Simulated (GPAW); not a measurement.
MgS (P6_3mc), treated twice.

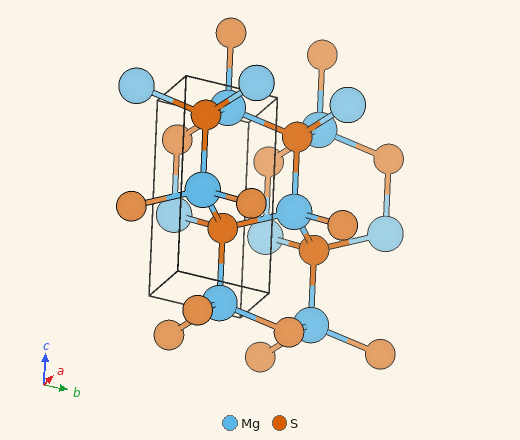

The structure (magnesium blue, sulfur orange). 1×2×1 cells are drawn. Some periodic images of atoms are drawn too.

```xyz
4
Lattice="4.0346 0.0000 0.0000 -2.0173 3.4941 0.0000 0.0000 0.0000 6.4323" Properties=species:S:1:pos:R:3 pbc="T T T"
Mg    2.0173    1.1647    3.1888
Mg    0.0000    2.3294    6.4050
S     0.0000    2.3294    2.4394
S     2.0173    1.1647    5.6556
```

The cell and positions are those that the Materials Project relaxed with its own functionals (PBE, PBE+U or r2SCAN), kept fixed. This is not the form that MgS usually takes at ambient conditions.

The first (GPAW, G0W0 on LDA, PAW, 3×3×2 mesh, 141 bands, screening to 78 eV, Godby-Needs plasmon pole) moved the gap on the mesh from 3.15 eV to 4.75 eV.

Q: What gap does the second give (GPAW, G0W0 on LDA, extrapolated in the cutoff, PAW, 3×3×2 mesh, screening to 130 eV, Godby-Needs plasmon pole)?

4.96 eV, that is +0.21 eV from the first. 

These stock PAW sets were not made for GW.

In the G0W0, extrapolated in the cutoff run levels were corrected at 1 k point alone, so a gap called «on the mesh» is the least over those, and an edge elsewhere would be missed.

Wall times in the study that this comes from, which may hold more runs than are used here (GPAW, LDA, MgS, 4 atoms, cutoff 450 eV), all on 4 MPI ranks of Arm Neoverse V2, shared host:

| run | k-mesh | bands | screening cutoff | frequencies | wall time |
| --- | --- | --- | --- | --- | --- |
| SCF | 6×6×4 | – | – | – | 5 s |
| states at fixed density | 3×3×2 | 315 | – | – | 16 s |
| G0W0 | 3×3×2 | 141 | 78 eV | plasmon pole | 9.1 s |
| G0W0 | 3×3×2 | – | 130 eV | plasmon pole | 54 s |

Each time is that of one step. Some steps read the files of earlier runs, which need not all be listed here.

[Paths, hosts, dates, memory and timing lines, banners, echoed tables and standing remarks are left out of the program output.]

[Logs are printed without paths, hosts, clocks, repeated set-up lines and the standing remarks that a program may print on its own settings, such as how far it seeks lower states.]

[Runs of the session that timed out or met a known fault of the program may be left out.]

[Hosts, paths, dates, database ids (printed as entryN), source tags and the programs' standing remarks are cut or masked in the printed files.]
